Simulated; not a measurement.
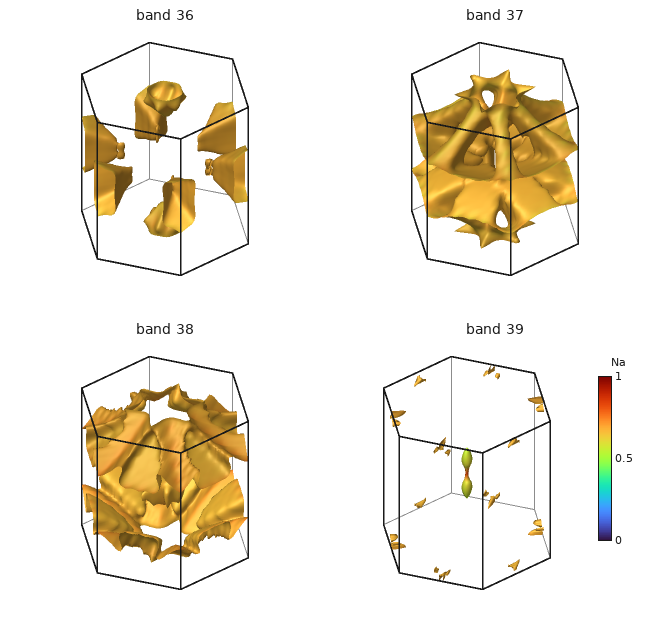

Fermi surface of Na₃Ca (P6_3/mmc) (the four sheets of greatest area among five bands), coloured by the weight of the states on Na (Voronoi cells).

The calculation used DFT r2SCAN, scalar-relativistic, plane waves, PAW; levels and slopes on a dense k mesh at the converged density. No spin polarisation. Mesh 18×18×18, interpolated with the band slopes. Cell and positions as given, without relaxation. The cell comes from a database of computed structures, not from a measurement.

On which elements do the states at the Fermi level lie?

Band 36: Na (67 %) and Ca (33 %). Band 37: Na (67 %) and Ca (33 %). Band 38: Na (67 %) and Ca (33 %). Band 39: Na (66 %) and Ca (34 %).

Timing: the run behind this (8 atoms in its input) took 8.1 min (wall time) on 2 threads of Arm Neoverse N1, with a peak memory of 3.2 GiB. The host was shared, and the program was a development build.
